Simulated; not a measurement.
# Eu2LuTaO6 (Fm-3m): the equilibrium volume, part 2 of 2

Aim: the volume at which the pressure of Eu2LuTaO6 (Fm-3m) vanishes.

DFT PBEsol, scalar-relativistic, plane waves, PAW.

### 3 Full relaxation

The input, input.yaml:

```yaml
crystal:
  lattice:
    - [0.0, 4.162264, 4.162264]
    - [4.162264, 0.0, 4.162264]
    - [4.162264, 4.162264, 0.0]
  atoms:
    - { symbol: Eu, position: [0.25, 0.25, 0.25], spin: 7.52 }
    - { symbol: Eu, position: [0.75, 0.75, 0.75], spin: 7.52 }
    - { symbol: Lu, position: [0.5, 0.5, 0.5] }
    - { symbol: O, position: [0.759551, 0.240449, 0.240449] }
    - { symbol: O, position: [0.240449, 0.759551, 0.759551] }
    - { symbol: O, position: [0.240449, 0.759551, 0.240449] }
    - { symbol: O, position: [0.759551, 0.240449, 0.759551] }
    - { symbol: O, position: [0.240449, 0.240449, 0.759551] }
    - { symbol: O, position: [0.759551, 0.759551, 0.240449] }
    - { symbol: Ta, position: [0.0, 0.0, 0.0] }
basis:
  ecutwfc: 420
kpoints:
  mp_grid: { grid: [6, 6, 6] }
hamiltonian:
  xc: pbesol
scf:
  occupations: { method: gaussian, width: 0.05 }
  lower_state_search: "off"
output:
  forces: true
  stress: true
  eigenvalues: true
  populations: true
  hubbard: { sites: [{ species: Eu, l: f }] }
magnetization:
  spin_polarized: true
relax:
  adjacent_minimum: "off"
  f_tol: 0.005
  max_steps: 80
  cell: { stress_tol: 0.05 }
```

Run with:

```sh
$ dft run input.yaml --threads 8 --pin off --max-ram 14336MiB --backend cpu --events-out ev --progress --plain --runs-dir out
```

The log of the run:

```text
Warning: RAYON_NUM_THREADS=8 ignored (pool sized by the plan → 8); use --threads N
Eu: projections on atomic orbitals take those of the free atom [Kr 4d10] 4f7 5s2 5p6 5d0 6s2, of charge +0.00 (hamiltonian.pseudopotentials.projection_atoms); the dataset's partial waves leave at most 1.0e-3 of an orbital's norm unspanned inside its sphere
Lu: projections on atomic orbitals take those of the free atom [Kr 4d10] 4f14 5s2 5p6 5d1 6s2, of charge +0.00 (hamiltonian.pseudopotentials.projection_atoms); the dataset's partial waves leave at most 5.1e-5 of an orbital's norm unspanned inside its sphere
Engine: dft, x86_64-unknown-linux-gnu
Pseudopotentials: kind: paw
Pseudopotential: Eu, paw, valence charge 17, recommended cutoff 420 eV (normal), Eu.paw
Pseudopotential: Lu, paw, valence charge 25, recommended cutoff 420 eV (normal), Lu.paw
Pseudopotential: O, paw, valence charge 6, recommended cutoff 420 eV (normal), O.paw
Pseudopotential: Ta, paw, valence charge 13, recommended cutoff 420 eV (normal), Ta.paw
Functional definition: PBEsol
  exchange = pbesol_x
  correlation = pbesol_c
Crystal: 10 atoms, lattice volume = 144.218 Å³
Basis set: ecut = 420 eV, 2741 PW (Γ), exchange–correlation on 80×80×80 points (8 copies of the dense FFT grid, shifted against one another)
Bands: 74, of which v1, the nominal top of the filled ones, is band 54 counted from 1 (53 counted from 0)
Symmetry: 48 space group operations
Space group: Fm-3m (ITA 225), of the structure as read, at distance tolerance 5.2e-5 Å
Magnetic group: BNS 225.116 (UNI 1618), of the structure as read, at distance tolerance 5.2e-5 Å
k-points: 16 of 216
Non-local potential: Eu, projectors of the file, l = 0: 3, l = 1: 2, l = 2: 2, l = 3: 3
Non-local potential: Lu, projectors of the file, l = 0: 3, l = 1: 2, l = 2: 2, l = 3: 3
Non-local potential: O, projectors of the file, l = 0: 2, l = 1: 2, l = 2: 1
Non-local potential: Ta, projectors of the file, l = 0: 3, l = 1: 2, l = 2: 2, l = 3: 1
PAW form: soft (Blöchl's): semilocal exchange-correlation on the pseudo side does not see the compensation charge
PAW frozen core: Eu, regenerated for the run's functional, and the local potential with it (the file was generated under x = pbe(κ = 0.804, μ = 0.2195149727645171), c = pbe(β = 0.06672455060314922))
PAW frozen core: Lu, regenerated for the run's functional, and the local potential with it (the file was generated under x = pbe(κ = 0.804, μ = 0.2195149727645171), c = pbe(β = 0.06672455060314922))
PAW frozen core: O, regenerated for the run's functional, and the local potential with it (the file was generated under x = pbe(κ = 0.804, μ = 0.2195149727645171), c = pbe(β = 0.06672455060314922))
PAW frozen core: Ta, regenerated for the run's functional, and the local potential with it (the file was generated under x = pbe(κ = 0.804, μ = 0.2195149727645171), c = pbe(β = 0.06672455060314922))
PAW one-centre angular grid: Eu, 590 points (default); XC on 64 Gauss nodes
PAW one-centre angular grid: Lu, 590 points (default); XC on 64 Gauss nodes
PAW one-centre angular grid: O, 110 points (default); XC on 64 Gauss nodes
PAW one-centre angular grid: Ta, 590 points (default); XC on 64 Gauss nodes
Initial density: superposition of atomic densities (chi_scale 0.1, normalization cell, long waves kept (reshape's long-wave potential 0.02 eV rms))
Starting moments: Σ|m| = 15.04 μB on 2 of 10 sites
Initial wavefunctions: pseudopotential atomic-orbital guess
Functional: x = pbesol(κ = 0.804, μ = 0.12345679012345678), c = pbesol(β = 0.046)
SCF iter   1: F=—  HF=-45135.703996 eV  |F-HF|=—  |Δ(HF+E_count)|=         —  Δρ=1.96e-1 (↑1.49e-1 ↓1.96e-1)  dr2=2.43e2  dr2_m=9.94e0  M=8.416 μB ∫|m|=9.280 μB  β_m=0.30  ethr=3.10e-3  ⟨swp⟩=6.0  Hψ=9902  notcnv=0
preconditioner: auto → Kerker (q_TF=auto, 2.600 Å⁻¹)  [metal: Δε(μ)=0.001 eV  Ē_g=13.074 eV  σ=0.050 eV  W_gap=0.01  n_scr=50 (ndim 8)  ℏωp=29.0 eV  f_vac=0.000  D(μ)=82.82/eV (n_scr^D=2636)]
spin=Collinear: Kerker preconditioning applied to the charge; magnetization (m = ρ↑ − ρ↓) channel mixes plain (no charge-response kernel on spin).
SCF iter   2: F=—  HF=-45140.394919 eV  |F-HF|=—  |Δ(HF+E_count)|=    4.69e0  Δρ=2.76e-1 (↑2.76e-1 ↓7.98e-2)  dr2=5.41e1  dr2_m=3.85e1  M=13.329 μB ∫|m|=13.335 μB  β_m=1.00  ethr=3.10e-3  ⟨swp⟩=5.3  Hψ=7076  notcnv=0  defer=219
SCF iter   3: F=—  HF=-45127.959597 eV  |F-HF|=—  |Δ(HF+E_count)|=    1.24e1  Δρ=1.33e-1 (↑1.33e-1 ↓5.87e-2)  dr2=1.15e1  dr2_m=1.11e1  M=14.000 μB ∫|m|=14.061 μB  β_m=1.00  ethr=3.10e-3  ⟨swp⟩=4.8  Hψ=5905  notcnv=0  defer=203
SCF iter   4: F=—  HF=-45124.457108 eV  |F-HF|=—  |Δ(HF+E_count)|=    3.50e0  Δρ=1.98e-1 (↑1.98e-1 ↓3.70e-2)  dr2=8.70e1  dr2_m=1.19e1  M=10.167 μB ∫|m|=10.605 μB  β_m=0.30  ethr=3.10e-3  ⟨swp⟩=6.6  Hψ=6212  notcnv=0  defer=240
SCF iter   5: F=—  HF=-45125.107392 eV  |F-HF|=—  |Δ(HF+E_count)|=   6.50e-1  Δρ=5.07e-2 (↑5.07e-2 ↓2.70e-2)  dr2=2.28e0  dr2_m=1.75e0  M=14.000 μB ∫|m|=14.104 μB  β_m=1.00  ethr=3.10e-3  ⟨swp⟩=4.8  Hψ=5268  notcnv=0  defer=194
SCF iter   6: F=—  HF=-45124.786204 eV  |F-HF|=—  |Δ(HF+E_count)|=   3.21e-1  Δρ=8.24e-3 (↑8.24e-3 ↓7.60e-3)  dr2=3.59e-1  dr2_m=2.49e-3  M=14.000 μB ∫|m|=14.163 μB  β_m=1.00  ethr=2.11e-3  ⟨swp⟩=5.8  Hψ=7402  notcnv=0  defer=205
SCF iter   7: F=—  HF=-45126.227519 eV  |F-HF|=—  |Δ(HF+E_count)|=    1.44e0  Δρ=1.56e-2 (↑1.56e-2 ↓4.66e-3)  dr2=4.41e-1  dr2_m=6.81e-2  M=14.000 μB ∫|m|=14.215 μB  β_m=1.00  ethr=3.33e-4  ⟨swp⟩=5.7  Hψ=6545  notcnv=0  defer=213
SCF iter   8: F=—  HF=-45126.955803 eV  |F-HF|=—  |Δ(HF+E_count)|=   7.28e-1  Δρ=5.25e-3 (↑5.25e-3 ↓4.82e-3)  dr2=1.16e-1  dr2_m=1.88e-3  M=14.000 μB ∫|m|=14.186 μB  β_m=1.00  ethr=3.33e-4  ⟨swp⟩=5.8  Hψ=7426  notcnv=0  defer=203
SCF iter   9: F=—  HF=-45127.425178 eV  |F-HF|=—  |Δ(HF+E_count)|=   4.69e-1  Δρ=3.28e-3 (↑3.28e-3 ↓1.97e-3)  dr2=1.64e-2  dr2_m=3.08e-3  M=14.000 μB ∫|m|=14.182 μB  β_m=0.30  ethr=1.07e-4  ⟨swp⟩=6.2  Hψ=6669  notcnv=0  defer=214
Mixer restart at iter 9: flushing history
spin-set hold released at iteration 9 (site moments contracting): the magnetisation degrees of freedom join the quasi-Newton model from the next iteration; the mixer history was flushed
SCF iter  10: F=—  HF=-45127.619074 eV  |F-HF|=—  |Δ(HF+E_count)|=   1.94e-1  Δρ=2.29e-3 (↑2.29e-3 ↓1.67e-3)  dr2=7.71e-3  dr2_m=1.85e-3  M=14.000 μB ∫|m|=14.185 μB  β_m=0.65  ethr=1.52e-5  ⟨swp⟩=3.7  Hψ=4777  notcnv=0  defer=212
SCF iter  11: F=—  HF=-45127.816110 eV  |F-HF|=—  |Δ(HF+E_count)|=   1.97e-1  Δρ=1.79e-3 (↑1.79e-3 ↓9.82e-4)  dr2=5.00e-3  dr2_m=1.17e-3  M=14.000 μB ∫|m|=14.189 μB  β_m=0.55  ethr=7.14e-6  ⟨swp⟩=5.7  Hψ=5937  notcnv=0  defer=220
SCF iter  12: F=—  HF=-45127.813718 eV  |F-HF|=—  |Δ(HF+E_count)|=   2.39e-3  Δρ=4.63e-4 (↑3.88e-4 ↓4.63e-4)  dr2=5.90e-4  dr2_m=7.34e-5  M=14.000 μB ∫|m|=14.192 μB  β_m=0.69  ethr=4.63e-6  ⟨swp⟩=3.9  Hψ=5393  notcnv=0  defer=230
SCF iter  13: F=—  HF=-45127.813528 eV  |F-HF|=—  |Δ(HF+E_count)|=   1.90e-4  Δρ=1.50e-4 (↑1.38e-4 ↓1.50e-4)  dr2=8.99e-5  dr2_m=1.12e-5  M=14.000 μB ∫|m|=14.192 μB  β_m=0.77  ethr=5.46e-7  ⟨swp⟩=2.4  Hψ=4158  notcnv=0  defer=230
SCF iter  14: F=—  HF=-45127.813604 eV  |F-HF|=—  |Δ(HF+E_count)|=   7.56e-5  Δρ=1.27e-4 (↑1.27e-4 ↓5.85e-5)  dr2=1.89e-5  dr2_m=6.78e-6  M=14.000 μB ∫|m|=14.192 μB  β_m=0.78  ethr=8.32e-8  ⟨swp⟩=2.4  Hψ=4099  notcnv=0  defer=234
SCF iter  15: F=—  HF=-45127.813611 eV  |F-HF|=—  |Δ(HF+E_count)|=   6.87e-6  Δρ=4.20e-5 (↑4.20e-5 ↓2.36e-5)  dr2=8.02e-6  dr2_m=2.35e-7  M=14.000 μB ∫|m|=14.192 μB  β_m=0.72  ethr=1.75e-8  ⟨swp⟩=3.2  Hψ=4330  notcnv=0  defer=234
SCF iter  16: F=—  HF=-45127.813607 eV  |F-HF|=—  |Δ(HF+E_count)|=   3.28e-6  Δρ=2.98e-5 (↑2.98e-5 ↓2.19e-5)  dr2=2.74e-6  dr2_m=1.46e-7  M=14.000 μB ∫|m|=14.192 μB  β_m=0.65  ethr=7.43e-9  ⟨swp⟩=3.0  Hψ=4159  notcnv=0  defer=234
SCF iter  17: F=—  HF=-45127.813607 eV  |F-HF|=—  |Δ(HF+E_count)|=   2.90e-7  Δρ=1.04e-5 (↑1.04e-5 ↓5.98e-6)  dr2=3.34e-7  dr2_m=2.65e-8  M=14.000 μB ∫|m|=14.192 μB  β_m=0.82  ethr=2.53e-9  ⟨swp⟩=2.0  Hψ=3476  notcnv=0  defer=234
iter 18 did not close the SCF: its close was put off until two iterations running show no level that it waits for move by more than its bar (scf_convergence_deferred on its scf_iter line)
SCF iter  18: F=-45127.813607 eV  HF=-45127.813607 eV  |F-HF|=2.74e-9  |Δ(HF+E_count)|=   1.76e-7  Δρ=2.63e-6 (↑2.63e-6 ↓2.45e-6)  dr2=5.13e-8  dr2_m=1.04e-9  M=14.000 μB ∫|m|=14.192 μB  β_m=0.91  ethr=9.26e-11  ⟨swp⟩=16.7  Hψ=16047  notcnv=0
iter 19 did not close the SCF: its close was put off until two iterations running show no level that it waits for move by more than its bar (scf_convergence_deferred on its scf_iter line)
SCF iter  19: F=-45127.813607 eV  HF=-45127.813607 eV  |F-HF|=3.86e-9  |Δ(HF+E_count)|=   1.90e-8  Δρ=5.20e-7 (↑5.07e-7 ↓5.20e-7)  dr2=4.69e-9  dr2_m=3.50e-12  M=14.000 μB ∫|m|=14.192 μB  β_m=0.96  ethr=4.75e-11  ⟨swp⟩=3.2  Hψ=8963  notcnv=0
SCF iter  20: F=-45127.813607 eV  HF=-45127.813607 eV  |F-HF|=3.06e-10  |Δ(HF+E_count)|=  5.97e-10  Δρ=4.78e-7 (↑4.78e-7 ↓2.29e-7)  dr2=6.54e-10  dr2_m=6.15e-11  M=14.000 μB ∫|m|=14.192 μB  ethr=4.35e-12  ⟨swp⟩=3.0  Hψ=8028  notcnv=0
SCF 1 converged in 20 iterations: F = -45127.813607 eV  dr2 = 6.54e-10
relax step   1: F+E_penalty+E_count = -45127.81360737 eV  Δ(F+E_penalty+E_count) = +0.000e0 eV  max|allowed force component| = 4.270e-1 eV/Å  Δτ_max = 0.0000 Å  P = -6.329 GPa  Ω = 144.218 Å³  (20 SCF iters, dr2 threshold 1.00e-7 eV, accepted)
[... from here on, the SCF cycles and remarks between the steps are left out ...]
relax step   2: F+E_penalty+E_count = -45127.93885064 eV  Δ(F+E_penalty+E_count) = -1.252e-1 eV  max|allowed force component| = 7.648e-2 eV/Å  Δτ_max = 0.0028 Å  P = +2.982 GPa  Ω = 136.505 Å³  energy of the carried Pulay correction = +3.112e-2 eV  (9 SCF iters, dr2 threshold 1.00e-6 eV, accepted)
relax step   3: F+E_penalty+E_count = -45127.94974249 eV  Δ(F+E_penalty+E_count) = -1.089e-2 eV  max|allowed force component| = 1.521e-2 eV/Å  Δτ_max = 0.0010 Å  P = -0.172 GPa  Ω = 138.957 Å³  energy of the carried Pulay correction = +2.104e-2 eV  (8 SCF iters, dr2 threshold 1.00e-6 eV, accepted)
relax step   4: F+E_penalty+E_count = -45127.95033579 eV  Δ(F+E_penalty+E_count) = -5.933e-4 eV  max|allowed force component| = 1.156e-3 eV/Å  Δτ_max = 0.0002 Å  P = -0.005 GPa  Ω = 138.830 Å³  energy of the carried Pulay correction = +2.156e-2 eV  (5 SCF iters, dr2 threshold 7.38e-8 eV, accepted)
relax step   5: F+E_penalty+E_count = -45127.93250716 eV  Δ(F+E_penalty+E_count) = +1.783e-2 eV  max|allowed force component| = 8.291e-4 eV/Å  Δτ_max = 0.0000 Å  P = -0.219 GPa  Ω = 138.830 Å³  stress off target by 2.19e-1 GPa  SCF on the basis re-selected at this cell (its energy is not comparable with the rows above)  (9 SCF iters)
relax step   6: F+E_penalty+E_count = -45127.93335320 eV  Δ(F+E_penalty+E_count) = -8.460e-4 eV  max|allowed force component| = 1.689e-3 eV/Å  Δτ_max = 0.0002 Å  P = -0.003 GPa  Ω = 138.651 Å³  energy of the carried Pulay correction = +7.214e-4 eV  (6 SCF iters, dr2 threshold 1.19e-7 eV, accepted)
relax step   7: F+E_penalty+E_count = -45127.93278412 eV  Δ(F+E_penalty+E_count) = +5.691e-4 eV  max|allowed force component| = 1.715e-3 eV/Å  Δτ_max = 0.0000 Å  P = -0.007 GPa  Ω = 138.651 Å³  stress off target by 7.24e-3 GPa  SCF on the basis re-selected at this cell (its energy is not comparable with the rows above)  (6 SCF iters)
basis re-selected at this cell: Δ(F+E_penalty+E_count) = +5.691e-4 eV, ΔP = -0.004 GPa vs the last step (what re-selecting the basis moved, of the pressure what is left beyond the Pulay correction that the steps carried, after the strain that the cell walked since its last selection, with what the two solves' SCF thresholds leave and, on support functions, any second-order correction that the steps lacked; it is no measure of the basis error at this ecutwfc). This SCF's stress stands 7.24e-3 GPa from its target on what of the cell is left free (relax.cell.stress_tol is 5.00e-2 GPa) and its largest allowed force component is 1.72e-3 eV/Å (relax.f_tol is 5.00e-3 eV/Å): within both
SCF converged after 6 iterations
Magnetization: 14.0000 μB (61.0000 up, 47.0000 down)
Absolute magnetization: 14.1881 μB (∫|ρ↑−ρ↓|, with the PAW one-centre terms)
Spin contamination: 0.0133 ħ² per cell (⟨S²⟩ above its minimum at these occupations)
Per-site moments (μB) at R_I (Å): [(6.821977444915567, 1.198709087845415), (6.821977444915571, 1.198709087845414), (0.006913108320443237, 0.8811775161346596), (-0.015356009223542797, 0.8133750403549417), (-0.015356009223543122, 0.8133750403549417), (-0.01535600922354377, 0.8133750403549417), (-0.015356009223544187, 0.8133750403549417), (-0.015356009223545252, 0.8133750403549419), (-0.015356009223544608, 0.8133750403549417), (0.026630274424445658, 0.8133750403549417)]
Free energy (F): -45127.932784 eV
Harris-Foulkes:  -45127.932784 eV  (|F-HF|=3.64e-11)
Internal energy: -45127.932782 eV  (E = F + TS)
E sigma→0 (E₀):  -45127.932783 eV
Entropy (-TS):   -0.000002 eV (-0.000 meV/atom)
Fermi energy:    14.485456 eV
--- Per-component energies (eV) ---
  E_band       = 51.477783
  E_kinetic    = 2537.768370
  E_local      = -12942.326650  (includes V_loc(G=0)·N_el)
  E_nonlocal   = 1857.281858
  E_hartree    = 5235.224639
  E_xc         = -1224.579743
  E_vxc        = -1429.893480  (∫ρ·V_xc dr)
  E_paw        = -29026.372082  (= ΣΔE_a)
  E_vpaw       = -441.816173  (= ΣTr[D̂ρ^β])
  E_aug_tail   = 0.014640  (compensation charges beyond the density's cutoff)
  E_ewald      = -11567.735020
  E_core_change = 2.791204  (= ΣΔE_core)
  E_smearing   = -0.000002  (= −TS)
  E_closure    = 0.000000  (closes the sum)
  Σ components = -45127.932784   (vs F -45127.932784, Δ=0.00e0)
--- Forces (eV/Å), atoms counted from 1 ---
  atom   1  Eu    -0.00000000    -0.00000000    -0.00000000
  atom   2  Eu     0.00000000     0.00000000     0.00000000
  atom   3  Lu     0.00000000     0.00000000    -0.00000000
  atom   4  O      0.00171500     0.00000000     0.00000000
  atom   5  O     -0.00171500    -0.00000000    -0.00000000
  atom   6  O      0.00000000     0.00171500     0.00000000
  atom   7  O     -0.00000000    -0.00171500    -0.00000000
  atom   8  O      0.00000000     0.00000000     0.00171500
  atom   9  O      0.00000000    -0.00000000    -0.00171500
  atom  10  Ta    -0.00000000    -0.00000000    -0.00000000
  max |Σ_I F_I| component: 9.25e-18 eV/Å
--- Stress (GPa, compression-positive) ---
       -0.007242      -0.000000      -0.000000
       -0.000000      -0.007242      -0.000000
       -0.000000      -0.000000      -0.007242
  P = ⅓ Tr σ = -0.0072 GPa (-0.072 kbar)
--- Band table (eV; the first three rows and the last of 32) ---
  k-point 0 ↑: bands = ["-55.4587", "-41.0527", "-27.2341", "-27.2155", "-22.1546", "-22.1546", "-22.1546", "-12.2228", "-12.2228", "-12.2228", "-6.1638", "-6.1638", "-6.1638", "-6.0187", "-6.0187", "-6.0187", "-5.8069", "-5.0792", "-5.0792", "-4.0923", "-4.0923", "-4.0923", "6.7072", "7.1581", "7.1581", "7.4410", "7.4410", "7.4410", "9.1282", "9.1282", "9.1282", "9.7398", "9.7398", "9.7398", "9.8398", "9.8398", "9.8398", "10.2714", "10.6401", "10.6401", "10.6401", "11.1314", "11.1314", "11.1314", "11.4290", "11.4290", "11.4290", "14.1697", "14.1697", "14.1697", "14.2189", "14.2541", "14.2927", "14.2927", "14.2927", "14.3290", "14.3290", "14.3290", "14.3502", "14.3502", "14.3502", "14.6028", "14.6028", "14.6028", "15.3335", "15.3570", "15.3570", "16.6865", "16.6865", "16.6865", "18.3874", "18.3874", "18.3874", "19.0227"]
[... 3 lines left out ...]
--- Relaxed structure (5 steps of the walk, 5 accepted, 2 SCFs on fresh bases) ---
  F+E_penalty+E_count = -45127.93278412 eV   max|allowed force component| = 1.715e-3 eV/Å   (the final SCF, on the basis selected at the relaxed cell)
  cell:  # Å, volume = 138.6511 Å³
    - [-3.248299670970938e-34, 4.108006197550549, 4.108006197550549]
    - [4.108006197550549, 6.1144464394747095e-34, 4.108006197550549]
    - [4.108006197550549, 4.108006197550549, 1.0509204817847155e-33]
  atoms:
    - { symbol: Eu, position: [0.25, 0.25, 0.25] }
    - { symbol: Eu, position: [0.7500000000000001, 0.7500000000000001, 0.7500000000000001] }
    - { symbol: Lu, position: [0.5, 0.5, 0.5] }
    - { symbol: O, position: [0.7600030057374225, 0.23999699426257748, 0.23999699426257748] }
    - { symbol: O, position: [0.23999699426257748, 0.7600030057374225, 0.7600030057374225] }
    - { symbol: O, position: [0.23999699426257748, 0.7600030057374225, 0.23999699426257748] }
    - { symbol: O, position: [0.7600030057374225, 0.23999699426257748, 0.7600030057374225] }
    - { symbol: O, position: [0.2399969942625775, 0.2399969942625775, 0.7600030057374225] }
    - { symbol: O, position: [0.7600030057374225, 0.7600030057374225, 0.23999699426257748] }
    - { symbol: Ta, position: [3.907256384333654e-21, 6.512093973890978e-22, -3.907256384333394e-21] }
--- Löwdin populations: 10 sites ---
  site symbol       q [e]    m [muB]
     0     Eu     16.2649     6.9880
     1     Eu     16.2649     6.9880
     2     Lu     24.2001     0.0341
     3      O      6.6082    -0.0145
     4      O      6.6082    -0.0145
     5      O      6.6082    -0.0145
     6      O      6.6082    -0.0145
     7      O      6.6082    -0.0145
     8      O      6.6082    -0.0145
     9     Ta     11.3539     0.0683
  spilling = 0.002474 (of n_electrons = 108.000000)
--- Occupation matrices: 2 shells (Löwdin-built; ε = 2.00e-2, provisional) ---
  Eu0 f_4F: site group Td (-43m)
  Eu0 f_4F up     Tr n = 6.9336  λ = 0.964 0.994 0.994 0.994 0.996 0.996 0.996  [xyz 1.00 (A2u 1.00) A1(1.00) | 6× z3 0.17 (T1u 0.50) T1(0.50)]
  Eu0 f_4F dn     Tr n = 0.0322  λ = 0.003 0.003 0.003 0.003 0.007 0.007 0.007  [7× z3 0.14 (T1u 0.43) T1(0.43)]
  Eu1 f_4F: site group Td (-43m)
  Eu1 f_4F up     Tr n = 6.9336  λ = 0.964 0.994 0.994 0.994 0.996 0.996 0.996  [xyz 1.00 (A2u 1.00) A1(1.00) | 6× z3 0.17 (T1u 0.50) T1(0.50)]
  Eu1 f_4F dn     Tr n = 0.0322  λ = 0.003 0.003 0.003 0.003 0.007 0.007 0.007  [7× z3 0.14 (T1u 0.43) T1(0.43)]
  Tr n, λ and their labels are of the run-group-symmetrised matrices; stabiliser: 48 of 96 elements of G0×{1,Θ} (closed), max defect 5.8e-15 at τ = 4.2e-3
```

Wall time 46 s (8 threads of Intel Xeon Platinum 8259CL at 2.50GHz (Skylake/Cascade Lake), shared host); peak memory 1.1 GiB.

The steps of the relaxation:

| step | energy from step 1 (meV/atom) | largest force component (eV/Å) | pressure (GPa) | volume (Å³/atom) |
| --- | --- | --- | --- | --- |
| 1 | 0.0 | 0.427 | -6.33 | 14.422 |
| 2 | -12.5 | 0.076 | 2.98 | 13.651 |
| 3 | -13.6 | 0.015 | -0.17 | 13.896 |
| 4 | -13.7 | 0.001 | 0.00 | 13.883 |
| 5 | -11.9 | 0.001 | -0.22 | 13.883 |
| 6 | -12.0 | 0.002 | 0.00 | 13.865 |
| 7 | -11.9 | 0.002 | -0.01 | 13.865 |

Step 1 is the start. Step 5 repeats a cell on a basis chosen anew, so the energy can jump there without a move. Step 7 repeats the geometry before it on a plane-wave basis chosen anew for the final cell, which shifts the energy by +0.1 meV/atom. The run keeps the 48 symmetry operations that it found, so it can't reach a distortion that breaks them.

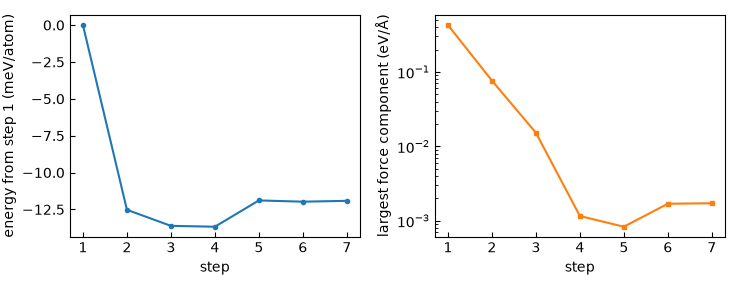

Energy (left) and largest force (right) by step.

Read off: volume 13.865 Å³/atom, pressure -0.01 GPa, mesh gap 0.25 eV, spin moments in the atoms' spheres Eu 6.82 μB.

### 4 The cell, before and after

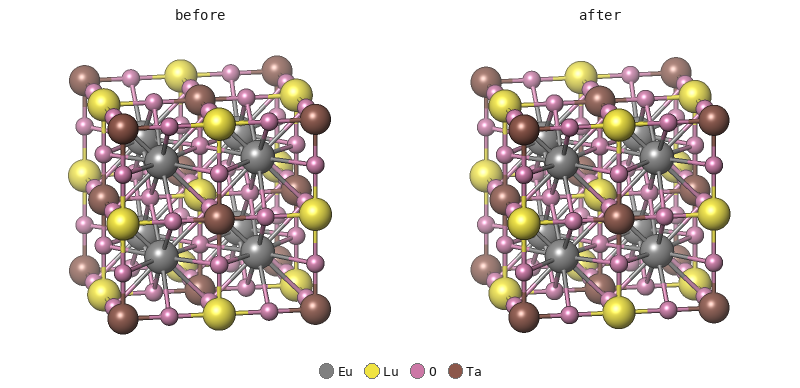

Before and after, drawn at the same scale. Drawn in the start's conventional cell.

How the cell compares, before and after:

| cell as typed | before | after | change |
| --- | --- | --- | --- |
| a (Å) | 5.886 | 5.810 | -1.3 % |
| b (Å) | 5.886 | 5.810 | -1.3 % |
| c (Å) | 5.886 | 5.810 | -1.3 % |
| volume (Å³/atom) | 14.422 | 13.865 | -3.9 % |
| shortest distance (Å) | 2.002 | 1.972 | -1.5 % |
| space group | Fm-3m | Fm-3m | same |

### 5 Summary of results

This closing draws on all 2 parts. Changes of volume or cell count from the first structure of part 1.

| quantity | value |
| --- | --- |
| volume | 13.865 Å³/atom |
| pressure | -0.01 GPa |
| conventional cell | a = 8.216 Å, b = 8.216 Å, c = 8.216 Å, α = 90.00°, β = 90.00°, γ = 90.00° |
| gap on the mesh | 0.25 eV |
| spin moments in spheres | Eu 6.82 μB |

**Reading.** From the first run shown, the volume went from 14.42 to 13.87 Å³/atom (-3.9 %) in 2 runs, where the pressure is zero within 0.01 GPa. No U or exact exchange acts on the open f shell of Eu, so the gap holds for this level alone and is likely too small. Spin–orbit coupling is left out, though the cell holds Ta; in elements this heavy it can shift levels and gaps by tenths of an eV.
